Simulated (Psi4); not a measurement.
# BrF (bromine fluoride): B3LYP/6-31G(d) (spherical functions)

What is the vertical ionisation energy of BrF (bromine fluoride) at B3LYP/6-31G* (spherical functions)? 

Program for the calculation: Psi4 1.11.

3 further runs of the same task are left out: 3 that didn't finish.

**Measured values to compare with.**

NIST CCCBDB quotes, for the gas: dipole moment 1.42 D.

How close the calculation comes is told below.

### Step 1. The structure to begin with

BrF has 2 atoms, charge 0, and is taken as a singlet. As SMILES, `FBr`. The shape is that of a PBE0-D4/def2-TZVP optimisation.

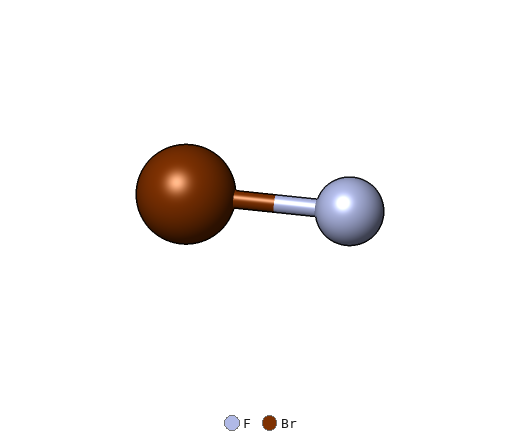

Viewed from a chosen angle; fluorine light blue, bromine brown.

### Step 2. Energy and gradient at B3LYP/6-31G(d) (spherical functions)

brf.in

```
memory 2200 MB

molecule system {
  0 1
  F      0.000000     0.000000     0.023210
  Br     0.000000     0.000000     1.776730
  symmetry c1
}

set globals {
  basis 6-31G*
  puream true
  e_convergence 1e-09
  d_convergence 1e-08
  scf_type pk
  dft_radial_points 99
  dft_spherical_points 590
}

energy_value = gradient("b3lyp")
print_variables()
```

Launch:

```sh
psi4 brf.in brf.out -n 1
```

brf.out:

```text
[...]
  Running in c1 symmetry.
[...]
  Nuclear repulsion =   95.060690132447888
[...]
  Multiplicity = 1
[...]
  Nalpha       = 22
  Nbeta        = 22
[...]
    Number of basis functions: 46
[...]
   @RKS iter   1: -2673.39458989972263   -1.39598e+00   3.06827e-02 ADIIS/DIIS
[...]
   @RKS iter  10: -2673.63863963928270   -1.81899e-12   7.39417e-10 DIIS
[...]
    Orbital Energies [Eh]
    ---------------------
    Doubly Occupied:
       1A   -482.886172     2A    -62.579146     3A    -56.400956
       4A    -56.393972     5A    -56.393972     6A    -24.719169
       7A     -8.775034     8A     -6.611730     9A     -6.588310
      10A     -6.588310    11A     -2.704114    12A     -2.697498
      13A     -2.697498    14A     -2.679076    15A     -2.679076
      16A     -1.199665    17A     -0.792044    18A     -0.499337
      19A     -0.450237    20A     -0.450237    21A     -0.304773
      22A     -0.304773
[...]
  @RKS Final Energy: -2673.63863963928270
   => Energetics <=
    Nuclear Repulsion Energy =             95.0606901324478883
    One-Electron Energy =               -3909.0561399308467116
    Two-Electron Energy =                1222.2248476705674420
    DFT Exchange-Correlation Energy =     -81.8680375114508792
    Empirical Dispersion Energy =           0.0000000000000000
    VV10 Nonlocal Energy =                  0.0000000000000000
    Total Energy =                      -2673.6386396392827010
[...]
 Multipole Moments:
 ------------------------------------------------------------------------------------
     Multipole            Electronic (a.u.)      Nuclear  (a.u.)        Total (a.u.)
 ------------------------------------------------------------------------------------
 L = 1.  Multiply by 2.5417464519 to convert [e a0] to [Debye]
 Dipole X            :          0.0000000            0.0000000            0.0000000
 Dipole Y            :         -0.0000000            0.0000000           -0.0000000
 Dipole Z            :          2.0586802           -1.5337389            0.5249413
 Magnitude           :                                                    0.5249413
[...]
  -Total Gradient:
     Atom            X                  Y                   Z
    ------   -----------------  -----------------  -----------------
       1       -0.000000000000     0.000000000000     0.020432107973
       2       -0.000000000001    -0.000000000000    -0.020427986996
[...]
```

It took 11 s on 1 thread of Intel Xeon at 2.50GHz (Skylake/Cascade Lake), shared host; peak memory 0.34 GiB.

### Step 3. The doublet cation: a single-point energy at UB3LYP/6-31G(d) (spherical functions)

job.py

```python
import psi4

psi4.set_memory(2200000000)
psi4.set_num_threads(1)
psi4.set_output_file('output.dat', False)

geom = psi4.geometry("""
1 2
F
Br 1 1.75352
units angstrom
symmetry c1
no_reorient
no_com
""")

psi4.set_options({
    'basis': '6-31G*',
    'reference': 'uks',
    'puream': True,
    'e_convergence': 1e-09,
    'd_convergence': 1e-08,
    'scf_type': 'pk',
    'dft_radial_points': 99,
    'dft_spherical_points': 590,
    'maxiter': 100,
})

energy_value, wavefunction = psi4.energy("b3lyp", molecule=geom, return_wfn=True)
print(f'b3lyp energy: {energy_value:.10f} Eh')
for k, v in sorted(psi4.core.scalar_variables().items()):
    print(f'{k:45s} {v:18.10f}')
```

Launch:

```sh
python job.py
```

output.dat:

```text
[...]
  Running in c1 symmetry.
[...]
  Nuclear repulsion =   95.060690132447874
[...]
  Multiplicity = 2
[...]
  Nalpha       = 22
  Nbeta        = 21
[...]
    Number of basis functions: 46
[...]
   @UKS iter   1: -2673.01733072523166   -1.01872e+00   2.90720e-02 ADIIS/DIIS
[...]
   @UKS iter  13: -2673.20873311073046   -9.09495e-13   3.52351e-10 DIIS
[...]
   @S^2 Observed:                7.518716548E-01
[...]
    Orbital Energies [Eh]
    ---------------------
    Alpha Occupied:
       1A   -483.284273     2A    -62.973228     3A    -56.794092
       4A    -56.793560     5A    -56.786244     6A    -25.084317
       7A     -9.167866     8A     -6.999375     9A     -6.994461
      10A     -6.973387    11A     -3.096569    12A     -3.095746
      13A     -3.080287    14A     -3.075377    15A     -3.071571
      16A     -1.545863    17A     -1.162231    18A     -0.838955
      19A     -0.806568    20A     -0.781218    21A     -0.683455
      22A     -0.643013
    Alpha Virtual:
      23A     -0.457502    24A     -0.072459    25A      0.020489
[...]
  @UKS Final Energy: -2673.20873311073046
   => Energetics <=
    Nuclear Repulsion Energy =             95.0606901324478741
    One-Electron Energy =               -3892.6235122337375287
    Two-Electron Energy =                1205.9016545979602597
    DFT Exchange-Correlation Energy =     -81.5475656074008128
    Empirical Dispersion Energy =           0.0000000000000000
    VV10 Nonlocal Energy =                  0.0000000000000000
    Total Energy =                      -2673.2087331107304635
[...]
 Multipole Moments:
 ------------------------------------------------------------------------------------
     Multipole            Electronic (a.u.)      Nuclear  (a.u.)        Total (a.u.)
 ------------------------------------------------------------------------------------
 L = 1.  Multiply by 2.5417464519 to convert [e a0] to [Debye]
 Dipole X            :         -0.0000000            0.0000000           -0.0000000
 Dipole Y            :         -0.0000000            0.0000000           -0.0000000
 Dipole Z            :          2.1235101           -1.5337389            0.5897712
 Magnitude           :                                                    0.5897712
[...]
```

The script printed:

```text
b3lyp energy: -2673.2087331107 Eh
CURRENT ENERGY                                  -2673.2087331107
CURRENT REFERENCE ENERGY                        -2673.2087331107
DD SOLVATION ENERGY                                 0.0000000000
DFT FUNCTIONAL TOTAL ENERGY                     -2673.2087331107
DFT TOTAL ENERGY                                -2673.2087331107
DFT VV10 ENERGY                                     0.0000000000
DFT XC ENERGY                                     -81.5475656074
GRID ELECTRONS ALPHA                               21.9999997320
GRID ELECTRONS BETA                                20.9999997576
GRID ELECTRONS TOTAL                               42.9999994896
NUCLEAR REPULSION ENERGY                           95.0606901324
ONE-ELECTRON ENERGY                             -3892.6235122337
PCM POLARIZATION ENERGY                             0.0000000000
PE ENERGY                                           0.0000000000
SCF ITERATION ENERGY                            -2673.2087331107
SCF ITERATIONS                                     13.0000000000
SCF TOTAL ENERGY                                -2673.2087331107
TWO-ELECTRON ENERGY                              1205.9016545980
XC GRID RADIAL POINTS                              99.0000000000
XC GRID SPHERICAL POINTS                          590.0000000000
XC GRID TOTAL POINTS                           108832.0000000000
```

It took 13 s on 1 thread of Intel Xeon at 2.50GHz (Skylake/Cascade Lake), shared host; peak memory 0.34 GiB.

### Step 4. What came out

At B3LYP/6-31G* (spherical functions):

| quantity | value |
| --- | --- |
| singlet BrF: total energy | -2673.63864 Eh |
| singlet BrF: dipole moment | 1.33 D |
| singlet BrF: HOMO energy | -8.29 eV |
| singlet BrF: LUMO energy | -3.29 eV |
| singlet BrF: HOMO–LUMO gap | 5.00 eV |
| singlet BrF: largest force on an atom | 1.051 eV/Å |
| doublet cation: total energy | -2673.20873 Eh |
| doublet cation: HOMO energy (highest over α and β) | -17.16 eV |
| doublet cation: LUMO energy (lowest over α and β) | -15.13 eV |
| doublet cation: ⟨S²⟩ | 0.752 |
| vertical ionisation energy (to the doublet cation) | 11.698 eV |

What this shows: Removing an electron at fixed nuclei costs 11.70 eV (270 kcal/mol). The largest force (singlet BrF) is 1.05 eV/Å: the shape isn't a stationary point for this species at this level. The negative HOMO energy of the first species, 8.29 eV, lies 3.41 eV below that difference. At B3LYP/6-31G*: The measured dipole moment is 1.42 D (NIST CCCBDB); the computed value is 0.09 D (6 %) too low.
